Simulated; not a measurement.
# Which phonons couple to the electrons of Nb

Nb (space group Im3̄m, No. 229), a = 3.309 Å. Computed with PBE: phonons by linear response on 6 × 6 × 6 wavevectors and couplings interpolated to a 32 × 32 × 32 mesh, at the computed lattice constants.

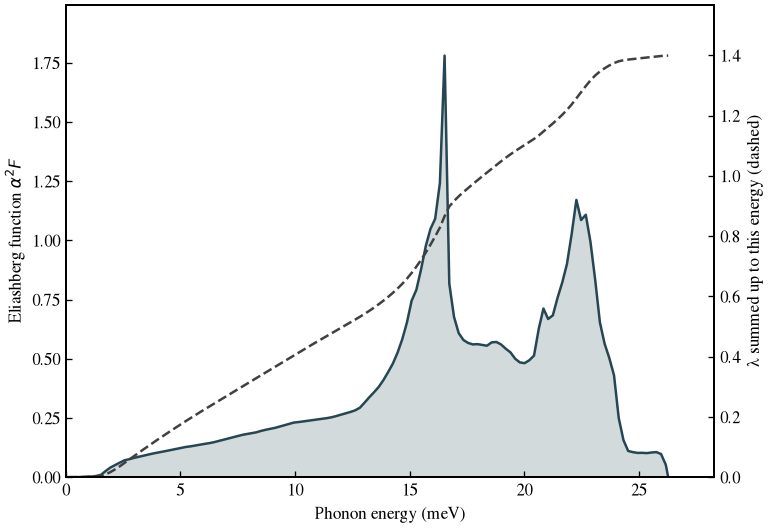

α²F counts the phonons at each energy, weighted by how strongly they scatter electrons at the Fermi level; λ is twice the integral of α²F(ω)/ω. The dashed line ends at λ = 1.40. Phonons under 15.3 meV supply half of it. The logarithmic mean of the phonon energies, weighted by the coupling, is 11.9 meV. The density of states at the Fermi level is 0.74 per eV, spin and cell.

Measured cost: 17 min on 8 threads of Arm Neoverse V1, shared host (DFPT phonons and electron-phonon coupling, PBE, Nb, 1 atom, k-mesh 24×24×24, cutoff 420 eV, q-mesh 6×6×6, dense mesh 32×32×32).
